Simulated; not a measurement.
Single-point calculation, with input and output: PtTe

System: PtTe (R-3m, 4 atoms in the cell).
Method: DFT PBE+D3(BJ), scalar-relativistic, plane waves, PAW, PAW set soft_1, no spin polarisation.

The structure derives from an entry of the Crystallography Open Database. Figures and captions count atoms from 1; the log counts them from 0 in places.

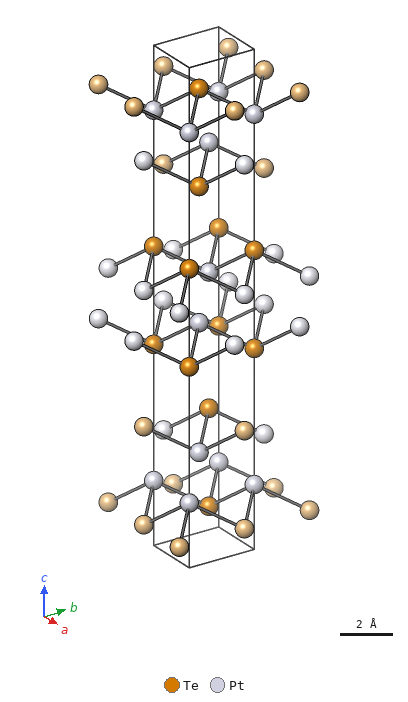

**Figure 1.** The structure as given in the input (ball-and-stick view of the cell 3 times as large as that of the calculation, set on its symmetry axes, seen slightly off an axis; neighbours outside the cell are drawn fainter). An atom can appear more than once, as a periodic image.

### The input
```yaml
crystal:
  lattice:
    - [1.9815661262, 1.1440577364, 6.6610305258]
    - [-1.9815661262, 1.1440577364, 6.6610305258]
    - [0.0, -2.2881154728, 6.6610305258]
  atoms:
    - { symbol: Te, position: [0.598, 0.598, 0.598] }
    - { symbol: Te, position: [0.402, 0.402, 0.402] }
    - { symbol: Pt, position: [0.8703333333, 0.8703333333, 0.8703333333] }
    - { symbol: Pt, position: [0.1296666667, 0.1296666667, 0.1296666667] }
basis:
  ecutwfc: 420
kpoints:
  mp_grid: { grid: [6, 6, 6] }
hamiltonian:
  xc: pbe
  pseudopotentials: { kind: paw, paw: { folder: soft_1 } }
  dispersion: d3bj
scf:
  occupations: { method: gaussian, width: 0.1 }
output:
  forces: true
  stress: true
  eigenvalues: true
```

Hardware: 1 thread of Intel Xeon (Granite Rapids), 64 GiB of memory available, shared host.

Command:
```bash
dft run input.yaml --threads 1 --pin off --max-ram 3072MiB --backend cpu --events-out ev --progress --plain --runs-dir out
```

### What the program printed
```
basis.fft_grid_basis auto: the FFT boxes are laid along the combinations [[1, 0, -1], [0, 1, -1], [0, 0, 1]] of the cell's own vectors, 3.963, 3.963 and 7.043 Å long. The dense box has 27×27×48 points. Along the cell's own vectors, as sized, it would have 48×48×48, 3.16 times as many. Of the 12 symmetry operations that the crystal satisfies within crystal.symmetry.tolerance (time reversal apart; of a slab, those that keep its plane) the dense box along the cell's own vectors carries 12, and the one as laid loses 8 of those. basis.fft_grid_basis: typed keeps the cell's own vectors: state it where this run's energies or levels are differenced outside the engine with another run's, or held beside a run that keeps those vectors.
Engine: dft, x86_64-unknown-linux-gnu
Pseudopotentials: kind: paw
Pseudopotential: Te, paw, valence charge 16, recommended cutoff 420 eV (normal), [file]
Pseudopotential: Pt, paw, valence charge 18, recommended cutoff 420 eV (normal), [file]
Functional definition: PBE
  parameter kappa = 0.804
  parameter beta = 0.06672455060314922
  exchange = pbe_x(kappa = kappa, mu = beta*pi^2/3)
  correlation = pbe_c(beta = beta)
Crystal: 4 atoms, lattice volume = 90.604 Å³
Basis set: ecut = 420 eV, 1775 PW (Γ), FFT grids on a1−a3, a2−a3, a3, exchange–correlation on 54×54×96 points (8 copies of the dense FFT grid, shifted against one another)
Bands: 41, of which v1, the nominal top of the filled ones, is band 34 counted from 1 (33 counted from 0)
Symmetry: 12 space group operations
Space group: R-3m (ITA 166), of the structure as read, at distance tolerance 4.5e-5 Å
k-points: 32 of 216
Non-local potential: Te, projectors of the file, l = 0: 2, l = 1: 2, l = 2: 2, l = 3: 1
Non-local potential: Pt, projectors of the file, l = 0: 3, l = 1: 2, l = 2: 2, l = 3: 1
PAW form: soft (Blöchl's): semilocal exchange-correlation on the pseudo side does not see the compensation charge
PAW one-centre angular grid: Te, 590 points (default); XC on 64 Gauss nodes
PAW one-centre angular grid: Pt, 590 points (default); XC on 64 Gauss nodes
Initial density: superposition of atomic densities (chi_scale 0.1, normalization cell, long waves kept (reshape's long-wave potential 0.06 eV rms))
Initial wavefunctions: pseudopotential atomic-orbital guess
Functional: x = pbe(κ = 0.804, μ = 0.2195149727645171), c = pbe(β = 0.06672455060314922)
SCF iter   1: F=—  HF=-39014.407990 eV  |F-HF|=—  |Δ(HF+E_count)|=         —  Δρ=7.59e-2  dr2=7.13e0  ethr=3.10e-3  ⟨swp⟩=7.8  Hψ=5585  notcnv=0
preconditioner: auto → Kerker (q_TF=auto, 2.601 Å⁻¹)  [metal: Δε(μ)=0.050 eV  Ē_g=8.529 eV  σ=0.100 eV  W_gap=0.27  n_scr=28 (ndim 8)  ℏωp=22.1 eV  f_vac=0.010  D(μ)=2.69/eV (n_scr^D=22)]
SCF iter   2: F=—  HF=-39013.401189 eV  |F-HF|=—  |Δ(HF+E_count)|=    1.01e0  Δρ=3.69e-2  dr2=1.75e0  ethr=3.10e-3  ⟨swp⟩=2.0  Hψ=1994  notcnv=0  defer=69
SCF iter   3: F=—  HF=-39013.132906 eV  |F-HF|=—  |Δ(HF+E_count)|=   2.68e-1  Δρ=5.18e-3  dr2=2.35e-2  ethr=2.57e-3  ⟨swp⟩=2.0  Hψ=1768  notcnv=0  defer=69
SCF iter   4: F=—  HF=-39013.134593 eV  |F-HF|=—  |Δ(HF+E_count)|=   1.69e-3  Δρ=7.38e-4  dr2=7.74e-4  ethr=3.46e-5  ⟨swp⟩=3.0  Hψ=2669  notcnv=0  defer=69
SCF iter   5: F=—  HF=-39013.134664 eV  |F-HF|=—  |Δ(HF+E_count)|=   7.06e-5  Δρ=2.37e-4  dr2=9.00e-5  ethr=1.14e-6  ⟨swp⟩=3.0  Hψ=2321  notcnv=0  defer=69
SCF iter   6: F=—  HF=-39013.134676 eV  |F-HF|=—  |Δ(HF+E_count)|=   1.15e-5  Δρ=9.19e-5  dr2=2.04e-5  ethr=1.32e-7  ⟨swp⟩=2.1  Hψ=1865  notcnv=0  defer=69
SCF iter   7: F=—  HF=-39013.134679 eV  |F-HF|=—  |Δ(HF+E_count)|=   3.20e-6  Δρ=4.22e-5  dr2=3.12e-6  ethr=3.00e-8  ⟨swp⟩=2.0  Hψ=1700  notcnv=0  defer=69
SCF iter   8: F=—  HF=-39013.134680 eV  |F-HF|=—  |Δ(HF+E_count)|=   1.40e-6  Δρ=1.32e-5  dr2=2.29e-7  ethr=4.59e-9  ⟨swp⟩=2.0  Hψ=1734  notcnv=0  defer=69
SCF iter   9: F=-39013.134680 eV  HF=-39013.134680 eV  |F-HF|=2.11e-9  |Δ(HF+E_count)|=   2.40e-7  Δρ=4.08e-6  dr2=2.60e-8  ethr=1.47e-10  ⟨swp⟩=12.5  Hψ=6159  notcnv=0
SCF 1 converged in 9 iterations: F = -39013.134680 eV  dr2 = 2.60e-8
  greatest PAW one-centre occupation: 1.000 electrons in one spin orbital (limit 2), on the Pt atom at site 3 (counted from 0), in its partial waves of l = 0
```

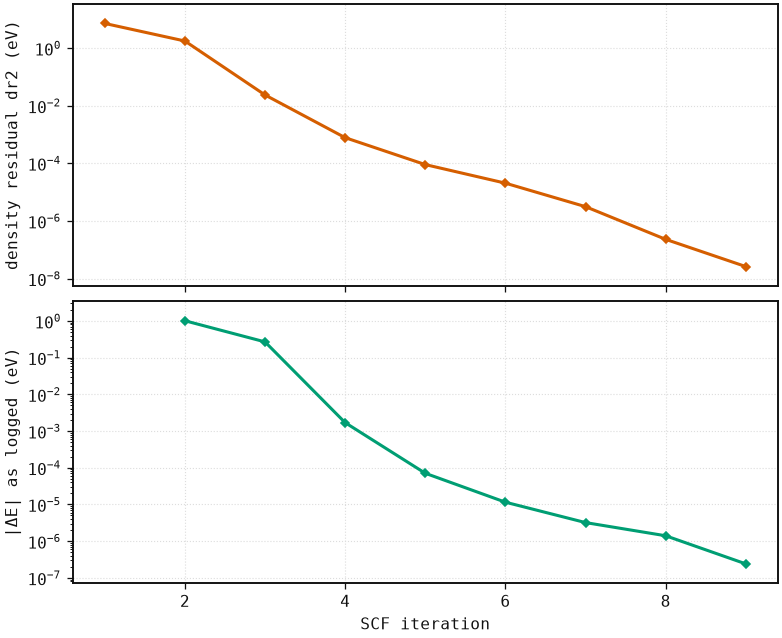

**Figure 2.** Convergence of the self-consistent field: density residual dr2 and size of the energy change against the SCF iteration. The residual falls at every step.

```
SCF converged after 9 iterations
Free energy (F): -39013.134680 eV
Harris-Foulkes:  -39013.134680 eV  (|F-HF|=2.11e-9)
Internal energy: -39013.118964 eV  (E = F + TS)
E sigma→0 (E₀):  -39013.126822 eV
Entropy (-TS):   -0.015717 eV (-3.929 meV/atom)
Fermi energy:    14.595623 eV
--- Per-component energies (eV) ---
  E_band       = -925.234680
  E_kinetic    = 1542.578065
  E_local      = -7643.998134  (includes V_loc(G=0)·N_el)
  E_nonlocal   = 538.179936
  E_hartree    = 3407.073565
  E_xc         = -711.628557
  E_vxc        = -749.366576  (∫ρ·V_xc dr)
  E_paw        = -28310.084412  (= ΣΔE_a)
  E_vpaw       = -1426.786687  (= ΣTr[D̂ρ^β])
  E_aug_tail   = 0.002486  (compensation charges beyond the density's cutoff)
  E_ewald      = -7832.912406
  E_disp       = -2.329507  (pairwise vdW)
  E_smearing   = -0.015717  (= −TS)
  E_closure    = 0.000000  (closes the sum)
  Σ components = -39013.134680   (vs F -39013.134680, Δ=0.00e0)
--- Forces (eV/Å), atoms counted from 1 ---
  atom   1  Te     0.00000000    -0.00000000     0.32793227
  atom   2  Te    -0.00000000     0.00000000    -0.32793227
  atom   3  Pt     0.00000000    -0.00000000    -0.14585514
  atom   4  Pt     0.00000000     0.00000000     0.14585514
  max |Σ_I F_I| component: 8.33e-17 eV/Å
--- Stress (GPa, compression-positive) ---
        1.344579       0.000000      -0.000000
        0.000000       1.344579       0.000000
       -0.000000       0.000000       0.160871
  P = ⅓ Tr σ = 0.9500 GPa (9.500 kbar)
--- Band table (eV; the first three rows and the last of 32) ---
  k-point 0: bands = ["-83.8990", "-83.8777", "-38.1794", "-38.1794", "-38.0499", "-38.0499", "-38.0066", "-37.9049", "-22.7829", "-22.7829", "-22.7787", "-22.7787", "-22.7585", "-22.7585", "-22.7564", "-22.7564", "-22.7515", "-22.7496", "1.2482", "2.8007", "7.7756", "9.0861", "9.0861", "9.7585", "9.7585", "10.1935", "11.5349", "11.5349", "12.5932", "12.5932", "12.8347", "15.2774", "15.2774", "15.4321", "15.8885", "17.4540", "17.4540", "19.2363", "20.6827", "20.9836", "20.9836"]
  k-point 1: bands = ["-83.8978", "-83.8790", "-38.1834", "-38.1795", "-38.0751", "-38.0464", "-37.9822", "-37.9057", "-22.7829", "-22.7822", "-22.7791", "-22.7778", "-22.7591", "-22.7586", "-22.7566", "-22.7556", "-22.7508", "-22.7489", "1.5274", "2.8985", "8.0427", "9.1214", "9.1532", "9.4937", "10.1089", "10.2671", "11.0539", "11.1630", "12.5273", "12.5884", "12.8825", "13.5934", "15.1274", "15.2852", "16.0768", "16.7747", "17.2517", "19.7545", "20.3158", "20.8633", "21.6663"]
  k-point 2: bands = ["-83.8945", "-83.8822", "-38.1909", "-38.1784", "-38.1063", "-38.0399", "-37.9513", "-37.9097", "-22.7830", "-22.7809", "-22.7800", "-22.7762", "-22.7604", "-22.7586", "-22.7570", "-22.7543", "-22.7495", "-22.7475", "2.1970", "3.1274", "8.1485", "8.4675", "9.4038", "10.0996", "10.4238", "10.5706", "10.9849", "11.0115", "11.9708", "12.2570", "12.4924", "12.6937", "13.1298", "14.4503", "15.4449", "16.0120", "17.6596", "18.5008", "19.6670", "22.0886", "22.6787"]
  k-point 31: bands = ["-83.8990", "-83.8777", "-38.1794", "-38.1794", "-38.0499", "-38.0499", "-38.0066", "-37.9050", "-22.7829", "-22.7829", "-22.7786", "-22.7786", "-22.7589", "-22.7589", "-22.7559", "-22.7559", "-22.7521", "-22.7489", "1.8238", "1.9418", "9.1082", "9.1135", "9.1135", "9.6969", "9.6969", "9.7468", "11.5496", "11.5496", "12.6099", "12.6099", "12.8851", "12.9684", "15.8460", "15.8460", "16.5469", "16.5469", "18.1203", "19.1866", "19.3966", "21.4095", "21.4095"]
```

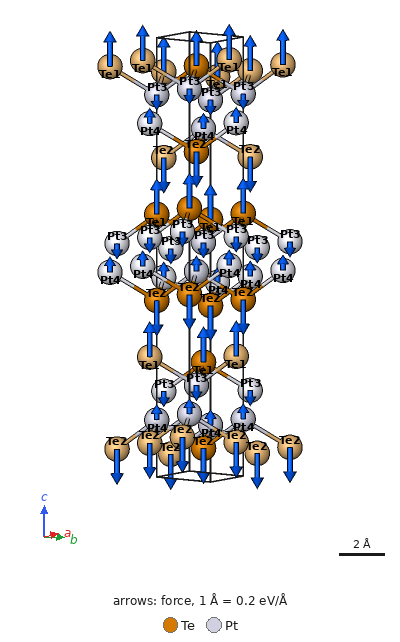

**Figure 3.** Forces on the atoms as blue arrows (ball-and-stick view of the cell 3 times as large as that of the calculation, set on its symmetry axes, seen at an oblique angle; neighbours outside the cell are drawn fainter; atoms are numbered from 1 in the order of the input). The largest act on Te1, Te2 (0.33 eV/Å); Pt3, Pt4 (0.15 eV/Å). The geometry is not a stationary point of this energy.

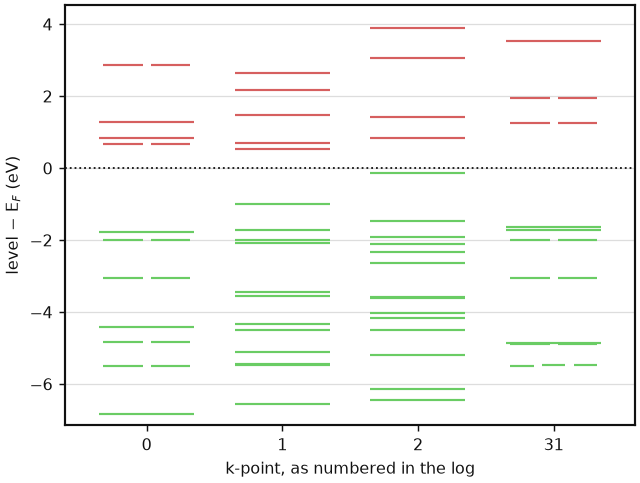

**Figure 4.** Kohn–Sham levels near the Fermi level (dotted) at the few k-points that the log prints; levels within 0.02 eV of each other stand side by side. The system is metallic on the full mesh.

### Results in brief

- outcome: converged
- space group (tolerance 0.01 Å): R-3m (166)
- electrons treated: 68
- free energy: −39013.1347 eV
- Fermi energy: 14.596 eV
- gap on the k-point mesh: none (metallic)
- pressure: 0.95 GPa
- largest force (length of the vector): 0.328 eV/Å
- wall time: 3.3 s
- peak memory: 0.45 GiB

Spin–orbit coupling is left out, which matters for Pt.
